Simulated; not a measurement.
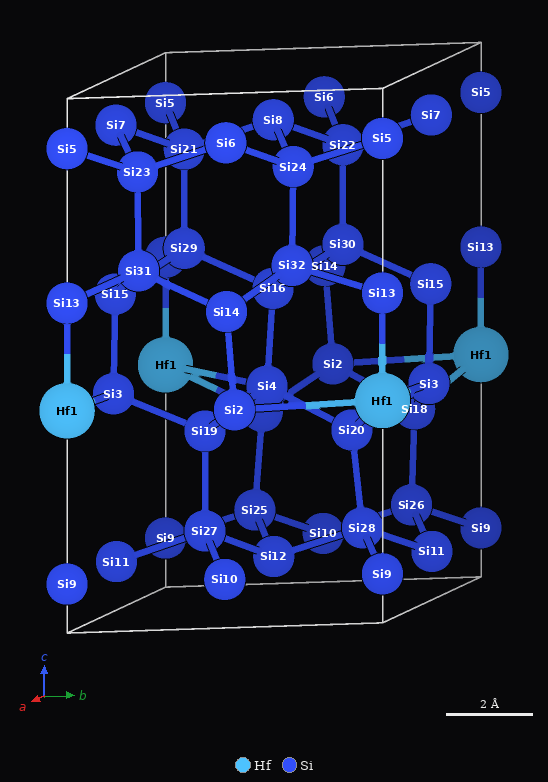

Fig. 1: The input geometry (ball-and-stick view of the cell of the calculation, seen slightly off an axis; atoms are numbered from 1 in the order of the input). An atom can appear more than once, as a periodic image.

**Single-point calculation of HfSi31**

System: HfSi31 (defect cell, 32 atoms in the cell).
Method: DFT PBE, scalar-relativistic, plane waves, PAW, spin-polarised.

The structure derives from an entry of the Crystallography Open Database. Figures and captions count atoms from 1; the log counts them from 0 in places.

## Input file
```yaml
crystal:
  lattice:
    - [7.5896, 0.0, 0.0]
    - [-3.7948, 6.572786, 0.0]
    - [0.0, 0.0, 12.7099]
  atoms:
    - { symbol: Hf, position: [-0.0002528237, -0.0005283688, 0.4159672399] }
    - { symbol: Si, position: [-0.0007070474, 0.5300597108, 0.4074723921] }
    - { symbol: Si, position: [0.5317675452, 0.000579835, 0.4074362578] }
    - { symbol: Si, position: [0.46985581, 0.4681697539, 0.407455777] }
    - { symbol: Si, position: [9.56725e-05, -0.0004942723, 0.9064068534] }
    - { symbol: Si, position: [0.0002192925, 0.5029533604, 0.9077261871] }
    - { symbol: Si, position: [0.5032979602, -0.0004884389, 0.9076413873] }
    - { symbol: Si, position: [0.4965943409, 0.4962180878, 0.9076433729] }
    - { symbol: Si, position: [4.13361e-05, -0.0004995344, 0.0917178104] }
    - { symbol: Si, position: [-0.0006511936, 0.4993428925, 0.0908235046] }
    - { symbol: Si, position: [0.5004612312, 0.0003297938, 0.0907361806] }
    - { symbol: Si, position: [0.5001782711, 0.498909578, 0.0907331978] }
    - { symbol: Si, position: [6.42881e-05, -0.0004661086, 0.6172804914] }
    - { symbol: Si, position: [0.0015154838, 0.505649867, 0.5919593735] }
    - { symbol: Si, position: [0.5049643298, -0.0018285972, 0.5919248861] }
    - { symbol: Si, position: [0.4941227804, 0.4949017821, 0.5919270837] }
    - { symbol: Si, position: [0.1460260971, 0.352259124, 0.3348223394] }
    - { symbol: Si, position: [0.2071371164, 0.8540396175, 0.3349046769] }
    - { symbol: Si, position: [0.66695607, 0.3329396474, 0.3429838057] }
    - { symbol: Si, position: [0.6473014855, 0.7924872038, 0.3345541027] }
    - { symbol: Si, position: [0.3365031264, 0.1641204634, 0.8452805785] }
    - { symbol: Si, position: [0.3334033967, 0.6662573157, 0.8436983759] }
    - { symbol: Si, position: [0.8355449497, 0.1714801292, 0.8454716939] }
    - { symbol: Si, position: [0.8280984403, 0.6629837352, 0.845441696] }
    - { symbol: Si, position: [0.1674395043, 0.3351237591, 0.1523569319] }
    - { symbol: Si, position: [0.1682360351, 0.8321102721, 0.1524236268] }
    - { symbol: Si, position: [0.6667476851, 0.3328940658, 0.1560911755] }
    - { symbol: Si, position: [0.6642855704, 0.8313016621, 0.1521401309] }
    - { symbol: Si, position: [0.341044529, 0.1654327723, 0.6599789229] }
    - { symbol: Si, position: [0.3334844396, 0.666224337, 0.6571459772] }
    - { symbol: Si, position: [0.8342862418, 0.1746200598, 0.660184213] }
    - { symbol: Si, position: [0.8251509659, 0.65865483, 0.66014928] }
magnetization:
  spin_polarized: true
basis:
  ecutwfc: 420
  fft_grid_basis: typed
kpoints:
  mp_grid: { grid: [3, 3, 1] }
hamiltonian:
  xc: pbe
  pseudopotentials: { kind: paw }
scf:
  occupations: { method: gaussian, width: 0.05 }
  n_extra_bands: 12
output:
  forces: true
  stress: false
  eigenvalues: true
  bader: false
  write_density: false
  volumetric_format: npy
  populations: true
  band_densities: [{ e_range: [-0.82, -0.21] }, { e_range: [0.21, 0.82] }]
  dos:
    e_range: [-30, 8]
    de: 0.02
    method: { smearing: { sigma: 0.03, scheme: gaussian } }
    projected: { site_lists: { Hf: [Hf], Si: [Si] } }
checkpoint:
  read: start.run
  write: ck
  compress: false
  write_wavefunctions: false
  write_every: 100000
```

Machine: 4 threads of Arm Neoverse V2, 24 GiB of memory available, shared host.

Run as:
```bash
dft run input.yaml --threads 4 --pin off --max-ram 10240MiB --backend cpu --events-out ev --progress --plain --runs-dir out
```

## What the program printed
```
Warning: checkpoint.read: spin seed differs: saved 240772ebd8e9…, current f8881658cbcc…; the loaded state replaces the seed-built initial guess (but the starting_ns of a DFT+U solve that opens without the state's occupation matrices), so the run may converge into the producing seed's basin, or, where the symmetry group that follows from this deck's starting moments and starting_ns does not hold the saved magnetisation, lose that magnetisation at its first build. Where atoms have moved since the state was saved, this difference can also decide whether moments are moved with them. A self-consistent run of this deck without the state starts from its starting moments and, under a DFT+U term, its starting_ns
scf.n_extra_bands = 12 over 75 filled bands (N_el = 150.0): the run solves 87 bands
Engine: dft, aarch64-unknown-linux-gnu
Pseudopotentials: kind: paw
Pseudopotential: Hf, paw, valence charge 26, recommended cutoff 420 eV (normal), Hf.paw
Pseudopotential: Si, paw, valence charge 4, recommended cutoff 420 eV (normal), Si.paw
Functional definition: PBE
  parameter kappa = 0.804
  parameter beta = 0.06672455060314922
  exchange = pbe_x(kappa = kappa, mu = beta*pi^2/3)
  correlation = pbe_c(beta = beta)
Crystal: 32 atoms, lattice volume = 634.031 Å³
Basis set: ecut = 420 eV, 12427 PW (Γ), exchange–correlation on 108×108×180 points (8 copies of the dense FFT grid, shifted against one another)
Bands: 87, of which v1, the nominal top of the filled ones, is band 75 counted from 1 (74 counted from 0)
Symmetry: 1 space group operations
Space group: P1 (ITA 1), of the structure as read, at distance tolerance 8.6e-5 Å
k-points: 5 of 9 (time reversal used)
Non-local potential: Hf, projectors of the file, l = 0: 3, l = 1: 2, l = 2: 2, l = 3: 3
Non-local potential: Si, projectors of the file, l = 0: 2, l = 1: 2, l = 2: 2
PAW form: soft (Blöchl's): semilocal exchange-correlation on the pseudo side does not see the compensation charge
PAW one-centre angular grid: Hf, 590 points (default); XC on 64 Gauss nodes
PAW one-centre angular grid: Si, 110 points (default); XC on 64 Gauss nodes
Initial density: read from a saved state, or passed on in memory by an earlier SCF of this step, an earlier step, the calling program or the single point that the run made first
Stability of the state it starts from, as read at its close in the collinear treatment: not read negative (Ritz values of 1 − χ₀K, real part plus size of imaginary part, from 0.92 to 0.94, by its mixing steps under no symmetry); its run was given moments
Initial wavefunctions: pseudopotential atomic-orbital guess
Functional: x = pbe(κ = 0.804, μ = 0.2195149727645171), c = pbe(β = 0.06672455060314922)
iter 1 solved again at ethr=2.56e-7 eV; its pass at ethr=3.10e-3 eV (dr2=3.84e-4 eV) is discarded
SCF iter   1: F=—  HF=-35428.125281 eV  |F-HF|=—  |Δ(HF+E_count)|=         —  Δρ=4.72e-7 (↑4.72e-7 ↓4.66e-7)  dr2=1.13e-8  dr2_m=1.00e-12  M=0.000 μB ∫|m|=0.000 μB  β_m=0.30  ethr=2.56e-7  ⟨swp⟩=4.0  Hψ=6908  notcnv=0
eigensolver tolerance schedule: the retry pair's looser diagonalisation over-reported the residual by 33962.06 of it (diagonalisation noise at an unbounded share of the residual, at the tolerance the schedule requests for it); recorded, not acted on — ethr = c·dr2/N_el stays at c = 1.0e-1
preconditioner: auto → Resta (q_TF=auto, 2.146 Å⁻¹)  ε∞=6.8  [insulator: Δε(μ)=0.450 eV  Ē_g=7.269 eV  σ=0.050 eV  W_gap=1.00  n_scr=98 (ndim 8)  ℏωp=17.6 eV  f_vac=0.000  D(μ)=0.00/eV (n_scr^D=0)  ε∞_Penn≈6.8]
spin=Collinear: Resta preconditioning applied to the charge; magnetization (m = ρ↑ − ρ↓) channel mixes plain (no charge-response kernel on spin).
SCF iter   2: F=—  HF=-35428.125210 eV  |F-HF|=—  |Δ(HF+E_count)|=   7.12e-5  Δρ=2.52e-7 (↑2.51e-7 ↓2.52e-7)  dr2=2.66e-9  dr2_m=5.84e-13  M=0.000 μB ∫|m|=0.000 μB  β_m=0.32  ethr=7.53e-12  ⟨swp⟩=10.0  Hψ=4201  notcnv=0
SCF iter   3: F=-35428.125210 eV  HF=-35428.125210 eV  |F-HF|=1.80e-9  |Δ(HF+E_count)|=  9.17e-10  Δρ=1.96e-7 (↑1.95e-7 ↓1.96e-7)  dr2=1.61e-9  dr2_m=3.17e-13  M=0.000 μB ∫|m|=0.000 μB  ethr=1.77e-12  ⟨swp⟩=1.0  Hψ=1780  notcnv=0
SCF 1 converged in 3 iterations: F = -35428.125210 eV  dr2 = 1.61e-9
  greatest PAW one-centre occupation: 0.998 electrons in one spin orbital (limit 2), on the Hf atom at site 0 (counted from 0), in its partial waves of l = 0
NSCF: frozen V_eff on 1 k-points
SCF converged after 3 iterations
Magnetization: 0.0000 μB (75.0000 up, 75.0000 down)
Absolute magnetization: 0.0000 μB (∫|ρ↑−ρ↓|, with the PAW one-centre terms)
Spin contamination: 0.0000 ħ² per cell (⟨S²⟩ above its minimum at these occupations)
Per-site moments (μB) at R_I (Å): [(3.348149871446211e-8, 1.0509950839663245), (-3.451771522175661e-8, 0.9600353281705611), (-3.3369024098520315e-8, 0.9600679882532678), (-2.800993373839783e-8, 0.9599834964847042), (-9.687513237640249e-9, 0.9667954924062583), (2.1192215360563423e-9, 0.9561536523474239), (3.9407242102856403e-10, 0.9561673809563581), (-1.7141230808535163e-9, 0.9561373572248207), (1.2751880951323052e-8, 0.963870657710906), (1.3529719910243773e-8, 0.9570184027099629), (1.582026616641777e-8, 0.9570784834876283), (1.668268649392555e-8, 0.9570081637604172), (-1.9242976540912697e-8, 0.9512554071595835), (1.9146714248482066e-8, 0.9626099844581254), (1.6125100489651247e-8, 0.9626384772305324), (1.462392632337457e-8, 0.962588959525584), (-1.263845410752177e-8, 0.9600353281705611), (-1.3191892363351555e-8, 0.9600679882532678), (2.526523824937049e-8, 0.9672152321526605), (-1.3193900575011777e-8, 0.9599834964847042), (-1.2351763948300246e-9, 0.9561673809563581), (-1.6481224694976596e-8, 0.9637337473877909), (-2.7029139840238388e-9, 0.9561536523474239), (-2.149471162489104e-10, 0.9561373572248207), (-1.6359771876209687e-8, 0.9570184027099629), (-1.4812707309176557e-8, 0.9570784834876283), (-1.8826282474358015e-8, 0.9645138032370464), (-1.4798493438553292e-8, 0.9570081637604172), (-1.2453582363106189e-8, 0.9513168928074852), (-6.661434783932776e-9, 0.9629094161043321), (-1.0473027318876344e-8, 0.951268106601898), (-1.2959130243507054e-8, 0.9512554071595835)]
Free energy (F): -35428.125210 eV
Harris-Foulkes:  -35428.125210 eV  (|F-HF|=1.80e-9)
Internal energy: -35428.125210 eV  (E = F + TS)
E sigma→0 (E₀):  -35428.125210 eV
Fermi energy:    7.018501 eV
--- Per-component energies (eV) ---
  E_band       = -82.648091
  E_kinetic    = 1690.964618
  E_local      = -10482.458535  (includes V_loc(G=0)·N_el)
  E_nonlocal   = -432.403503
  E_hartree    = 4760.699874
  E_xc         = -2016.811609
  E_vxc        = -1722.831709  (∫ρ·V_xc dr)
  E_paw        = -22826.388071  (= ΣΔE_a)
  E_vpaw       = 1342.681385  (= ΣTr[D̂ρ^β])
  E_aug_tail   = 0.000181  (compensation charges beyond the density's cutoff)
  E_ewald      = -6121.728165
  E_smearing   = -0.000000  (= −TS)
  E_closure    = 0.000000  (closes the sum)
  Σ components = -35428.125210   (vs F -35428.125210, Δ=0.00e0)
--- Forces (eV/Å), atoms counted from 1 ---
  atom   1  Hf     0.00112822    -0.00060811    -0.00400995
  atom   2  Si    -0.01865772     0.00864908    -0.00127959
  atom   3  Si     0.01608597     0.01140831    -0.00005543
  atom   4  Si     0.00112284    -0.02015952    -0.00129890
  atom   5  Si    -0.00032360    -0.00036235    -0.00410151
  atom   6  Si     0.00220677     0.00321347    -0.00178239
  atom   7  Si     0.00150853    -0.00419997    -0.00138390
  atom   8  Si    -0.00342036    -0.00018007    -0.00119767
  atom   9  Si     0.00090509     0.00049097     0.00346266
  atom  10  Si    -0.00696794    -0.00627107     0.00290976
  atom  11  Si    -0.00291092     0.00997016     0.00324516
  atom  12  Si     0.01077296    -0.00288556     0.00338592
  atom  13  Si     0.00036883     0.00008624     0.00352977
  atom  14  Si    -0.00566790    -0.00039323     0.00042610
  atom  15  Si     0.00124262     0.00664911     0.00110984
  atom  16  Si     0.00285184    -0.00480593     0.00171105
  atom  17  Si     0.00011481     0.01038240    -0.00091027
  atom  18  Si     0.00779238    -0.00598472    -0.00308108
  atom  19  Si    -0.00059157    -0.00024522     0.00826102
  atom  20  Si    -0.00847450    -0.00379924     0.00077491
  atom  21  Si     0.00128653    -0.00143869     0.00548902
  atom  22  Si     0.00054498     0.00089488     0.00052071
  atom  23  Si    -0.00027005     0.00004317     0.00499338
  atom  24  Si     0.00020126     0.00195447     0.00462419
  atom  25  Si    -0.00374951     0.00092966    -0.00167751
  atom  26  Si     0.00269248     0.00365012     0.00000127
  atom  27  Si    -0.00118329     0.00032180    -0.00456196
  atom  28  Si     0.00218703    -0.00520636    -0.00015074
  atom  29  Si     0.00690399     0.00304112    -0.00226776
  atom  30  Si    -0.00021108    -0.00021703    -0.00913070
  atom  31  Si    -0.00716828     0.00310827    -0.00448857
  atom  32  Si    -0.00032041    -0.00803583    -0.00306622
  max |Σ_I F_I| component: 6.07e-7 eV/Å
--- Band table (eV; the first three rows and the last of 10) ---
  k-point 0 ↑: bands = ["-54.9070", "-23.6571", "-23.6559", "-23.5690", "-5.2072", "-4.9056", "-4.8919", "-4.8840", "-4.8838", "-4.8542", "-4.8536", "-4.8446", "-4.4768", "-4.3155", "-2.9767", "-2.9601", "-2.9599", "-2.7474", "-2.4445", "-2.4442", "-2.4186", "-2.3097", "-2.3093", "-1.7109", "-1.1998", "-1.1996", "-1.0514", "-0.8600", "-0.8597", "-0.7698", "-0.3649", "-0.3647", "-0.1471", "0.1077", "0.4757", "0.4759", "0.5129", "0.7772", "0.7782", "2.2440", "2.6325", "2.7006", "2.7012", "2.9439", "3.2370", "3.2372", "3.2518", "3.7567", "4.0693", "4.1091", "4.1092", "4.5192", "4.5193", "4.5789", "4.5799", "4.6365", "4.7683", "4.9539", "4.9556", "4.9783", "5.1682", "5.1688", "5.5889", "5.5892", "5.6505", "5.7211", "5.8432", "5.8443", "6.0095", "6.0102", "6.3025", "6.3052", "6.5156", "6.7934", "6.7937", "7.2432", "7.2438", "7.5506", "7.5976", "7.5983", "7.7641", "7.9208", "7.9216", "8.0006", "8.3203", "8.3541", "8.3559"]
  k-point 1 ↑: bands = ["-54.9070", "-23.6571", "-23.6559", "-23.5690", "-4.9066", "-4.9002", "-4.8877", "-4.8839", "-4.8786", "-4.8542", "-4.8536", "-4.8326", "-4.1530", "-4.0536", "-3.8852", "-3.2360", "-3.1713", "-3.1126", "-2.9250", "-2.6064", "-2.4848", "-2.4380", "-2.3756", "-1.9034", "-1.4924", "-0.9822", "-0.8872", "-0.8162", "-0.5158", "-0.2572", "0.0837", "0.1029", "0.2911", "0.5818", "0.8082", "1.1001", "1.3301", "1.3714", "2.0745", "2.3421", "2.4884", "2.5533", "2.5880", "2.8041", "2.9945", "3.0491", "3.1974", "3.3150", "3.5305", "3.7219", "3.7621", "3.9065", "4.0900", "4.1792", "4.2465", "4.2906", "4.3525", "4.4074", "4.4557", "4.4846", "4.6575", "4.7916", "4.8673", "4.8839", "4.9728", "5.0043", "5.1867", "5.2896", "5.5723", "5.6609", "5.7833", "6.1330", "6.3071", "6.3969", "6.6997", "7.6161", "7.9090", "8.0139", "8.2064", "8.3066", "8.3449", "8.5346", "8.6587", "8.6942", "8.8757", "8.9178", "9.0642"]
  k-point 2 ↑: bands = ["-54.9070", "-23.6571", "-23.6559", "-23.5690", "-4.9066", "-4.9002", "-4.8877", "-4.8838", "-4.8787", "-4.8543", "-4.8536", "-4.8326", "-4.1530", "-4.0537", "-3.8850", "-3.2360", "-3.1712", "-3.1126", "-2.9252", "-2.6063", "-2.4846", "-2.4383", "-2.3757", "-1.9033", "-1.4923", "-0.9823", "-0.8869", "-0.8162", "-0.5158", "-0.2574", "0.0836", "0.1030", "0.2905", "0.5815", "0.8084", "1.1001", "1.3300", "1.3712", "2.0747", "2.3420", "2.4886", "2.5533", "2.5881", "2.8042", "2.9947", "3.0490", "3.1974", "3.3149", "3.5302", "3.7223", "3.7619", "3.9064", "4.0906", "4.1793", "4.2468", "4.2908", "4.3527", "4.4074", "4.4555", "4.4850", "4.6571", "4.7922", "4.8670", "4.8836", "4.9727", "5.0043", "5.1865", "5.2897", "5.5723", "5.6616", "5.7829", "6.1352", "6.3070", "6.3979", "6.6982", "7.6153", "7.9089", "8.0127", "8.2056", "8.3065", "8.3441", "8.5340", "8.6586", "8.6942", "8.8742", "8.9171", "9.0658"]
  k-point 4 ↓: bands = ["-54.9070", "-23.6571", "-23.6559", "-23.5690", "-4.9066", "-4.9002", "-4.8876", "-4.8839", "-4.8786", "-4.8543", "-4.8536", "-4.8326", "-4.1530", "-4.0535", "-3.8852", "-3.2360", "-3.1714", "-3.1126", "-2.9252", "-2.6065", "-2.4848", "-2.4379", "-2.3752", "-1.9034", "-1.4925", "-0.9822", "-0.8873", "-0.8161", "-0.5162", "-0.2571", "0.0834", "0.1030", "0.2909", "0.5822", "0.8080", "1.1002", "1.3304", "1.3713", "2.0743", "2.3422", "2.4882", "2.5534", "2.5881", "2.8043", "2.9946", "3.0490", "3.1970", "3.3149", "3.5309", "3.7220", "3.7619", "3.9065", "4.0904", "4.1794", "4.2465", "4.2907", "4.3528", "4.4069", "4.4560", "4.4845", "4.6573", "4.7923", "4.8669", "4.8838", "4.9726", "5.0047", "5.1861", "5.2897", "5.5721", "5.6612", "5.7834", "6.1329", "6.3074", "6.3974", "6.6989", "7.6161", "7.9094", "8.0133", "8.2063", "8.3065", "8.3443", "8.5352", "8.6588", "8.6940", "8.8736", "8.9169", "9.0656"]
--- Löwdin populations: 32 sites ---
  site symbol       q [e]    m [muB]
     0     Hf     25.3189     0.0000
     1     Si      3.9561    -0.0000
     2     Si      3.9563    -0.0000
     3     Si      3.9559    -0.0000
     4     Si      3.9691    -0.0000
     5     Si      3.9519     0.0000
     6     Si      3.9519     0.0000
     7     Si      3.9519     0.0000
     8     Si      3.9454     0.0000
     9     Si      3.9520     0.0000
    10     Si      3.9520     0.0000
    11     Si      3.9519     0.0000
    12     Si      4.1841    -0.0000
    13     Si      3.9527     0.0000
    14     Si      3.9526     0.0000
    15     Si      3.9527     0.0000
    16     Si      4.1481     0.0000
    17     Si      4.1480     0.0000
    18     Si      3.9415     0.0000
    19     Si      4.1483     0.0000
    20     Si      3.9633    -0.0000
    21     Si      3.9635    -0.0000
    22     Si      3.9633    -0.0000
    23     Si      3.9633     0.0000
    24     Si      3.9472    -0.0000
    25     Si      3.9472    -0.0000
    26     Si      3.9674    -0.0000
    27     Si      3.9472    -0.0000
    28     Si      3.9614    -0.0000
    29     Si      3.9611    -0.0000
    30     Si      3.9613    -0.0000
    31     Si      3.9614    -0.0000
  spilling = 0.008342 (of n_electrons = 150.000000)
--- Band densities, each state counted as filled ---
  window                                       electrons  max residual (eV)  cut levels
  e_range: [-0.82, -0.21]            3.000000 + 3.000000             2.4e-6           0
  e_range: [0.21, 0.82]              1.333333 + 1.333333             1.0e-4           0
```

## Results in brief

| quantity | value |
| --- | --- |
| outcome | converged |
| electrons treated | 150 |
| free energy | −35428.1252 eV |
| Fermi energy | 7.019 eV |
| gap on the k-point mesh | 0.45 eV |
| net moment of the cell | 0.00 μB |
| integrated absolute moment | 0.00 μB |
| largest force (length of the vector) | 0.021 eV/Å |
| wall time | 2.1 min (CPU time 8.1 min) |
| peak memory | 1.7 GiB |

## Notes

Spin–orbit coupling is left out, which matters for Hf.
